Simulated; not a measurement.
**Run report: C$_{4}$H$_{8}$O$_{2}$Si, molecular dynamics (part 1 of 2)**

The run: molecular dynamics of C$_{4}$H$_{8}$O$_{2}$Si. Method and program: RKS BLYP/6-31G*.

The geometry comes from this level: PBE0-D4/def2-TZVP. Figures and captions count atoms from 1; the log counts them from 0 in places.

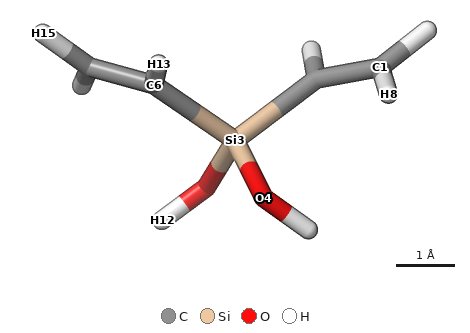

Figure 1. The input geometry (stick view, seen on its broad side; atoms are numbered from 1 in the order of the input).

**Input**
```yaml
crystal:
  periodic: [false, false, false]
  atoms:
    - {symbol: C, position_ang: [-1.123043, -2.332057, -0.354435]}
    - {symbol: C, position_ang: [-0.024875, -1.619015, -0.116760]}
    - {symbol: Si, position_ang: [0.106854, 0.189822, -0.498005]}
    - {symbol: O, position_ang: [-1.060847, 0.637188, -1.568875]}
    - {symbol: O, position_ang: [1.633929, 0.381113, -1.082727]}
    - {symbol: C, position_ang: [-0.163412, 1.284177, 0.973048]}
    - {symbol: C, position_ang: [0.834803, 1.816462, 1.673868]}
    - {symbol: H, position_ang: [-2.006762, -1.884518, -0.801914]}
    - {symbol: H, position_ang: [-1.195428, -3.388490, -0.111089]}
    - {symbol: H, position_ang: [0.825832, -2.120366, 0.342296]}
    - {symbol: H, position_ang: [-1.107609, 0.135187, -2.384511]}
    - {symbol: H, position_ang: [1.903399, 1.278085, -1.288373]}
    - {symbol: H, position_ang: [-1.183980, 1.486087, 1.294688]}
    - {symbol: H, position_ang: [1.874033, 1.642827, 1.406737]}
    - {symbol: H, position_ang: [0.665303, 2.442797, 2.545350]}
basis:
  gaussian: {orbitals: "6-31G*"}
hamiltonian: {xc: {name: BLYP}}
md: {timestep: 1 fs, n_steps: 20, ensemble: nve, temperature: 1500, initial_velocities: maxwell_boltzmann, seed: 346}
```

Machine: 4 threads of Arm Neoverse V1, 23 GiB of memory available, shared host.

Run as:
```bash
dft run in.yaml --threads 4 --pin off --events-out ev --progress --plain --max-ram 11315MiB
```

**Output**
```
Functional definition: BLYP
  name "BLYP"
  cite "Becke, Phys. Rev. A 38, 3098 (1988) doi:10.1103/PhysRevA.38.3098"
  cite "Lee, Yang & Parr, Phys. Rev. B 37, 785 (1988) doi:10.1103/PhysRevB.37.785"
  parameter beta = 0.0042
  parameter a = 0.04918
  parameter b = 0.132
  parameter c = 0.2533
  parameter d = 0.349
  exchange = b88_x(beta = beta)
  correlation = lyp_c(a = a, b = b, c = c, d = d)
1488 factors; their error is unknown
mean field evaluation 1: about -16227.3856 eV, gradient 9.9e1 eV
mean field evaluation 2: about -16193.0794 eV, gradient 1.6e2 eV
mean field evaluation 4: about -16247.5181 eV, gradient 7.6e0 eV
mean field evaluation 8: about -16247.6517 eV, gradient 1.1e-1 eV
mean field evaluation 16: about -16247.5360 eV, gradient 5.8e-4 eV
mean field -16247.53599363 eV, -597.0859347903 hartree, gradient 1.3e-5 eV, S^2 0.000000; 0 other end points of the search recorded, 0 dependent functions left out
the calculation of the forces begins
reference -16247.53634207 eV, -597.0859475953 hartree; 31, 31 occupied and 94, 94 virtual orbitals, 1488 factors
md step     0: t =     0.00 fs  T =  1500.0 K  F+E_penalty+E_count = -16247.53599363 eV  E_kin = 2.520570 eV  conserved = -16245.01542365 eV  (30 SCF iters)
these checks for a lower state are left out or cut short: starts, cluster_reference, orbital_swaps, neighbouring_geometries, increment
1488 factors; their error is unknown
mean field -16247.38622873 eV, -597.0804310320 hartree, gradient 9.0e-6 eV, S^2 0.000000; 0 other end points of the search recorded, 0 dependent functions left out
[... from here on the field's lines of each further geometry are left out, up to the last ...]
md step     1: t =     1.00 fs  T =  1417.2 K  F+E_penalty+E_count = -16247.38622873 eV  E_kin = 2.381369 eV  conserved = -16245.00485979 eV  (33 SCF iters)
md step     2: t =     2.00 fs  T =  1173.0 K  F+E_penalty+E_count = -16246.95558194 eV  E_kin = 1.971089 eV  conserved = -16244.98449270 eV  (33 SCF iters)
md step     3: t =     3.00 fs  T =   937.9 K  F+E_penalty+E_count = -16246.54947581 eV  E_kin = 1.575981 eV  conserved = -16244.97349455 eV  (33 SCF iters)
md step     4: t =     4.00 fs  T =   816.2 K  F+E_penalty+E_count = -16246.34652472 eV  E_kin = 1.371602 eV  conserved = -16244.97492269 eV  (33 SCF iters)
md step     5: t =     5.00 fs  T =   796.1 K  F+E_penalty+E_count = -16246.32513934 eV  E_kin = 1.337676 eV  conserved = -16244.98746288 eV  (31 SCF iters)
md step     6: t =     6.00 fs  T =   780.8 K  F+E_penalty+E_count = -16246.30705448 eV  E_kin = 1.312115 eV  conserved = -16244.99493918 eV  (33 SCF iters)
md step     7: t =     7.00 fs  T =   735.5 K  F+E_penalty+E_count = -16246.21594212 eV  E_kin = 1.235935 eV  conserved = -16244.98000675 eV  (33 SCF iters)
md step     8: t =     8.00 fs  T =   756.4 K  F+E_penalty+E_count = -16246.25129335 eV  E_kin = 1.270971 eV  conserved = -16244.98032238 eV  (33 SCF iters)
md step     9: t =     9.00 fs  T =   843.1 K  F+E_penalty+E_count = -16246.41199420 eV  E_kin = 1.416743 eV  conserved = -16244.99525113 eV  (33 SCF iters)
md step    10: t =    10.00 fs  T =   881.6 K  F+E_penalty+E_count = -16246.47892011 eV  E_kin = 1.481505 eV  conserved = -16244.99741495 eV  (33 SCF iters)
md step    11: t =    11.00 fs  T =   837.2 K  F+E_penalty+E_count = -16246.39682018 eV  E_kin = 1.406831 eV  conserved = -16244.98998952 eV  (33 SCF iters)
md step    12: t =    12.00 fs  T =   764.4 K  F+E_penalty+E_count = -16246.26652194 eV  E_kin = 1.284523 eV  conserved = -16244.98199860 eV  (34 SCF iters)
md step    13: t =    13.00 fs  T =   725.1 K  F+E_penalty+E_count = -16246.20032657 eV  E_kin = 1.218508 eV  conserved = -16244.98181869 eV  (35 SCF iters)
md step    14: t =    14.00 fs  T =   719.6 K  F+E_penalty+E_count = -16246.19806667 eV  E_kin = 1.209173 eV  conserved = -16244.98889381 eV  (35 SCF iters)
md step    15: t =    15.00 fs  T =   699.8 K  F+E_penalty+E_count = -16246.16556150 eV  E_kin = 1.175931 eV  conserved = -16244.98963080 eV  (34 SCF iters)
md step    16: t =    16.00 fs  T =   680.0 K  F+E_penalty+E_count = -16246.11818040 eV  E_kin = 1.142738 eV  conserved = -16244.97544191 eV  (33 SCF iters)
md step    17: t =    17.00 fs  T =   749.0 K  F+E_penalty+E_count = -16246.24193341 eV  E_kin = 1.258541 eV  conserved = -16244.98339209 eV  (33 SCF iters)
md step    18: t =    18.00 fs  T =   850.9 K  F+E_penalty+E_count = -16246.43208716 eV  E_kin = 1.429760 eV  conserved = -16245.00232762 eV  (35 SCF iters)
md step    19: t =    19.00 fs  T =   864.5 K  F+E_penalty+E_count = -16246.44497922 eV  E_kin = 1.452707 eV  conserved = -16244.99227178 eV  (33 SCF iters)
the calculation of the forces begins
reference -16246.38614545 eV, -597.0436786492 hartree; 31, 31 occupied and 94, 94 virtual orbitals, 1488 factors
1488 factors; their error is unknown
mean field evaluation 192: about -16246.3889 eV, gradient 6.8e0 eV
mean field -16246.38579910 eV, -597.0436659211 hartree, gradient 2.1e-5 eV, S^2 0.000000; 1 other end points of the search recorded, 0 dependent functions left out
the calculation of the forces begins
reference -16246.38614545 eV, -597.0436786492 hartree; 31, 31 occupied and 94, 94 virtual orbitals, 1488 factors
md step    20: t =    20.00 fs  T =   833.0 K  F+E_penalty+E_count = -16246.38579910 eV  E_kin = 1.399742 eV  conserved = -16244.98605705 eV  (34 SCF iters)
```

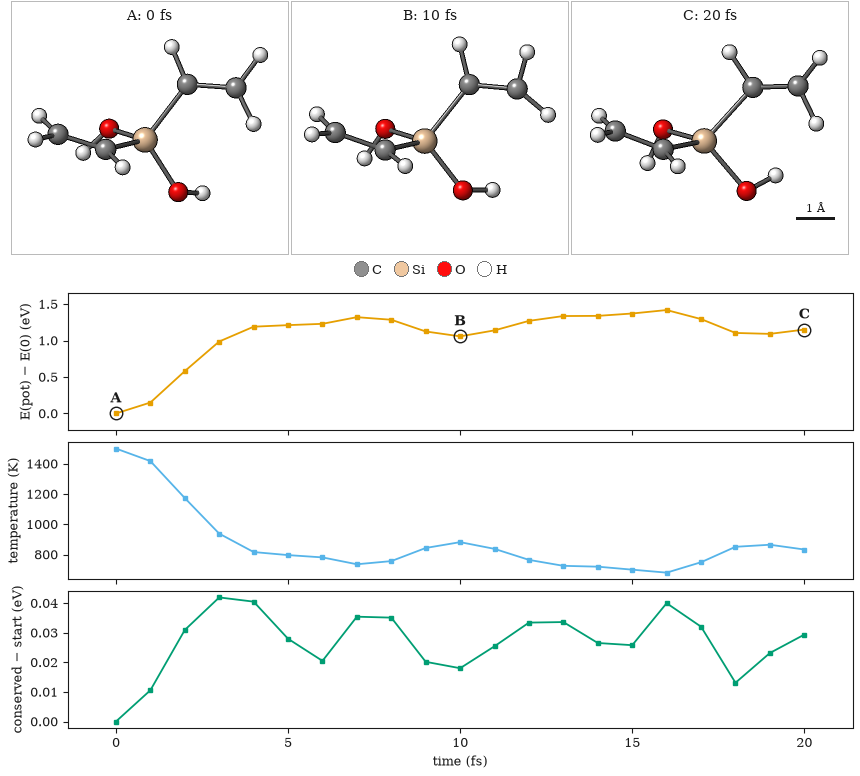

Figure 2. Frames of the molecular dynamics (ball-and-stick, seen at a tilt) above the curves, on which the letters mark them. The trajectory kept here has 21 frames over 20 fs. The temperature starts at 1500 K, ranges from 680 to 1500 K and averages 782 K over the second half. The potential energy ends 1.150 eV above its first value. The conserved quantity stays within 0.042 eV. After an unweighted best fit of the last frame on the first, the root-mean-square displacement is 0.26 Å, and H11 has moved furthest (0.49 Å).

```
Total energy: -16246.38614545 eV, -597.0436786492 hartree
Atom 0 at    -1.241594    -2.365446    -0.207897 Å, force    -0.377795     3.080642    -2.126313 eV/Å
Atom 1 at    -0.078112    -1.663322    -0.326173 Å, force     0.912139     0.122497     2.739731 eV/Å
Atom 2 at     0.141988     0.230927    -0.538266 Å, force    -0.864167    -0.061370    -0.930935 eV/Å
Atom 3 at    -1.135594     0.478411    -1.705262 Å, force     0.966528    -1.224414    -0.456921 eV/Å
Atom 4 at     1.776536     0.506020    -1.079994 Å, force    -1.160048     1.542612    -0.796866 eV/Å
Atom 5 at    -0.146705     1.336515     1.070847 Å, force     0.923424    -0.516202    -0.586660 eV/Å
Atom 6 at     0.876264     1.804358     1.846600 Å, force    -3.789608    -0.216282    -0.316606 eV/Å
Atom 7 at    -2.106308    -1.903570    -0.748489 Å, force     0.222718    -0.313607     0.291349 eV/Å
Atom 8 at    -1.546745    -3.228567     0.305876 Å, force     0.405151    -1.687244     0.862481 eV/Å
Atom 9 at     0.756894    -1.963901     0.357965 Å, force    -0.171426    -0.659573    -0.541078 eV/Å
Atom 10 at    -1.142197    -0.408503    -2.250551 Å, force    -0.015292     1.966092     1.092530 eV/Å
Atom 11 at     1.829639     1.390172    -1.620949 Å, force    -0.108759    -1.785153     1.179317 eV/Å
Atom 12 at    -1.132954     1.562706     1.458053 Å, force    -0.686546    -0.233945    -0.187817 eV/Å
Atom 13 at     1.827155     1.654670     1.510013 Å, force     3.129795    -0.199214    -0.381352 eV/Å
Atom 14 at     0.587190     2.327278     2.760028 Å, force     0.613887     0.185158     0.159141 eV/Å
Dipole moment:    -0.023638     0.010791     0.126136 e Å
```

**Trajectory as extended XYZ (Å, eV, eV/Å), 21 frames, from step=0 to step=20**
```
15
Properties=species:S:1:pos:R:3:forces:R:3 step=0 time_fs=0.0 energy=-16247.53599 temperature=1500.0
C    -1.1230   -2.3321   -0.3544   -0.5706  -0.4200  -0.1016
C    -0.0249   -1.6190   -0.1168    0.6211   0.3519   0.1104
Si    0.1069    0.1898   -0.4980   -0.1379  -0.2448   0.6349
O    -1.0608    0.6372   -1.5689   -0.8299   0.8359   0.0522
O     1.6339    0.3811   -1.0827    0.8622  -0.7779  -0.2042
C    -0.1634    1.2842    0.9730   -0.5630  -0.2473  -0.3793
C     0.8348    1.8165    1.6739    0.5039   0.2998   0.4105
H    -2.0068   -1.8845   -0.8019   -0.2943   0.0846  -0.1476
H    -1.1954   -3.3885   -0.1111   -0.0898  -0.3588   0.0596
H     0.8258   -2.1204    0.3423    0.2810  -0.1722   0.1492
H    -1.1076    0.1352   -2.3845   -0.0234  -0.4973  -0.7665
H     1.9034    1.2781   -1.2884    0.2307   0.8650  -0.1844
H    -1.1840    1.4861    1.2947   -0.3371   0.0730   0.1089
H     1.8740    1.6428    1.4067    0.3364  -0.0101  -0.0464
H     0.6653    2.4428    2.5454    0.0108   0.2184   0.3043
15
Properties=species:S:1:pos:R:3:forces:R:3 step=1 time_fs=1.0 energy=-16247.38623 temperature=1417.2
C    -1.1349   -2.3193   -0.3492   -0.2189  -1.8787   0.3321
C    -0.0221   -1.6277   -0.1297    0.3402   0.9695  -0.0539
Si    0.1029    0.1945   -0.4984    0.5441  -0.3779   0.5661
O    -1.0599    0.6255   -1.5723   -1.1665   0.0718  -1.5269
O     1.6436    0.3854   -1.0828    1.1852   1.0982  -0.6152
C    -0.1548    1.2934    0.9851   -1.7565  -1.0926  -1.4715
C     0.8229    1.8115    1.6753    3.2722   0.6566   0.9162
H    -2.0286   -1.9529   -0.8295   -0.4361   0.3703  -0.1630
H    -1.1500   -3.3902   -0.0411   -0.3019   0.3995  -0.2813
H     0.8008   -2.1558    0.3308    0.4918  -0.1788   0.3032
H    -1.1348    0.1036   -2.4194    0.1827   0.4123   0.8458
H     1.9229    1.3216   -1.3242   -0.4348  -1.1031   0.3461
H    -1.1904    1.4637    1.2809   -0.2557   0.1944   0.2268
H     1.9216    1.6644    1.4582   -0.9419  -0.1087  -0.2263
H     0.7238    2.4262    2.5465   -0.5039   0.5671   0.8018
15
Properties=species:S:1:pos:R:3:forces:R:3 step=2 time_fs=2.0 energy=-16246.95558 temperature=1173.0
C    -1.1468   -2.3081   -0.3438   -0.0730  -2.8960   0.6201
C    -0.0192   -1.6355   -0.1428    0.1773   1.3635  -0.1283
Si    0.0990    0.1990   -0.4986    1.1751  -0.5024   0.4567
O    -1.0596    0.6139   -1.5767   -1.4541  -0.3456  -2.4503
O     1.6539    0.3903   -1.0833    1.2008   2.0858  -0.8588
C    -0.1476    1.3017    0.9960   -3.0034  -1.8414  -2.4405
C     0.8136    1.8070    1.6774    5.4045   1.2904   1.8566
H    -2.0546   -2.0177   -0.8586   -0.2494   0.4801  -0.0050
H    -1.1075   -3.3882    0.0262   -0.5847   0.9723  -0.6385
H     0.7806   -2.1930    0.3222    0.5305  -0.0631   0.3577
H    -1.1601    0.0760   -2.4462    0.3808   0.9483   1.8116
H     1.9383    1.3545   -1.3566   -0.7956  -2.1616   0.7091
H    -1.1992    1.4432    1.2693   -0.0687   0.2859   0.2995
H     1.9602    1.6849    1.5075   -1.7345  -0.2772  -0.5333
H     0.7776    2.4150    2.5554   -0.9056   0.6610   0.9434
15
Properties=species:S:1:pos:R:3:forces:R:3 step=3 time_fs=3.0 energy=-16246.54948 temperature=937.9
C    -1.1589   -2.2992   -0.3378   -0.1012  -3.4340   0.6928
C    -0.0160   -1.6423   -0.1559    0.1202   1.5049  -0.0979
Si    0.0956    0.2033   -0.4986    1.7160  -0.6161   0.3065
O    -1.0602    0.6021   -1.5825   -1.5989  -0.4048  -2.6619
O     1.6650    0.3965   -1.0843    0.9428   2.3116  -0.8936
C    -0.1429    1.3086    1.0050   -3.9571  -2.3649  -3.1159
C     0.8087    1.8036    1.6811    6.6835   2.0062   2.9580
H    -2.0830   -2.0779   -0.8878    0.1873   0.5173   0.3030
H    -1.0706   -3.3768    0.0874   -0.8851   1.2322  -0.9253
H     0.7654   -2.2308    0.3171    0.4062   0.1898   0.3004
H    -1.1819    0.0574   -2.4556    0.5000   1.0846   2.0823
H     1.9461    1.3668   -1.3823   -0.8838  -2.4249   0.8612
H    -1.2087    1.4254    1.2605    0.1435   0.3593   0.3469
H     1.9822    1.7028    1.5517   -2.0449  -0.4598  -0.8661
H     0.8226    2.4102    2.5733   -1.2286   0.4988   0.7096
15
Properties=species:S:1:pos:R:3:forces:R:3 step=4 time_fs=4.0 energy=-16246.34653 temperature=816.2
C    -1.1710   -2.2931   -0.3313   -0.1299  -3.5818   0.6151
C    -0.0128   -1.6478   -0.1691    0.0783   1.4445  -0.0003
Si    0.0928    0.2074   -0.4985    2.1402  -0.7175   0.1184
O    -1.0618    0.5900   -1.5899   -1.5503  -0.1204  -2.1902
O     1.6767    0.4041   -1.0859    0.4622   1.8811  -0.7031
C    -0.1413    1.3135    1.0114   -4.2883  -2.5470  -3.3395
C     0.8091    1.8018    1.6871    6.9695   2.4909   3.7649
H    -2.1096   -2.1331   -0.9141    0.6566   0.5735   0.6422
H    -1.0422   -3.3536    0.1397   -1.1504   1.1841  -1.0930
H     0.7541   -2.2667    0.3148    0.2047   0.5236   0.1725
H    -1.1989    0.0492   -2.4451    0.4992   0.8333   1.6930
H     1.9454    1.3559   -1.3998   -0.7415  -1.9976   0.7828
H    -1.2169    1.4110    1.2551    0.2986   0.4207   0.3858
H     1.9846    1.7163    1.5876   -1.9637  -0.6153  -1.1522
H     0.8559    2.4101    2.5980   -1.4851   0.2280   0.3035
15
Properties=species:S:1:pos:R:3:forces:R:3 step=5 time_fs=5.0 energy=-16246.32514 temperature=796.1
C    -1.1833   -2.2899   -0.3243   -0.0194  -3.3842   0.4597
C    -0.0095   -1.6522   -0.1823   -0.0470   1.2719   0.1099
Si    0.0907    0.2113   -0.4984    2.4370  -0.8083  -0.1012
O    -1.0643    0.5778   -1.5987   -1.2724   0.5760  -0.9775
O     1.6886    0.4128   -1.0879   -0.2354   0.6893  -0.2129
C    -0.1431    1.3164    1.0152   -3.8506  -2.3520  -3.0559
C     0.8151    1.8020    1.6961    6.1310   2.5523   3.9708
H    -2.1300   -2.1829   -0.9342    0.9796   0.6728   0.8973
H    -1.0247   -3.3191    0.1816   -1.3361   0.8540  -1.1062
H     0.7447   -2.2977    0.3142    0.0251   0.8466   0.0364
H    -1.2110    0.0490   -2.4184    0.3362   0.1342   0.5888
H     1.9376    1.3258   -1.4097   -0.3631  -0.7814   0.3969
H    -1.2222    1.4007    1.2533    0.3469   0.4692   0.4232
H     1.9682    1.7239    1.6124   -1.4939  -0.7260  -1.3570
H     0.8750    2.4122    2.6256   -1.6378  -0.0145  -0.0723
15
Properties=species:S:1:pos:R:3:forces:R:3 step=6 time_fs=6.0 energy=-16246.30705 temperature=780.8
C    -1.1955   -2.2893   -0.3169    0.2669  -2.8289   0.2415
C    -0.0062   -1.6556   -0.1955   -0.3040   1.0661   0.1949
Si    0.0895    0.2149   -0.4983    2.6091  -0.8921  -0.3428
O    -1.0676    0.5660   -1.6081   -0.7895   1.6650   0.8368
O     1.7004    0.4220   -1.0900   -1.0965  -1.2866   0.6290
C    -0.1481    1.3174    1.0165   -2.7560  -1.8566  -2.3615
C     0.8261    1.8043    1.7083    4.1446   2.2200   3.5785
H    -2.1409   -2.2262   -0.9458    1.0734   0.7976   1.0024
H    -1.0201   -3.2765    0.2129   -1.4001   0.2497  -0.9245
H     0.7356   -2.3205    0.3139   -0.0718   1.0791  -0.0574
H    -1.2200    0.0501   -2.3861    0.0123  -0.9743  -1.0968
H     1.9264    1.2882   -1.4159    0.2135   1.2316  -0.3502
H    -1.2241    1.3948    1.2556    0.2784   0.5004   0.4583
H     1.9375    1.7245    1.6243   -0.5374  -0.7927  -1.4727
H     0.8784    2.4142    2.6525   -1.6426  -0.1782  -0.3356
```

The run behind this (15 atoms in its input) needed 40 s of wall time on 4 threads of Arm Neoverse V1. The machine was shared with other jobs. The program was a development build.
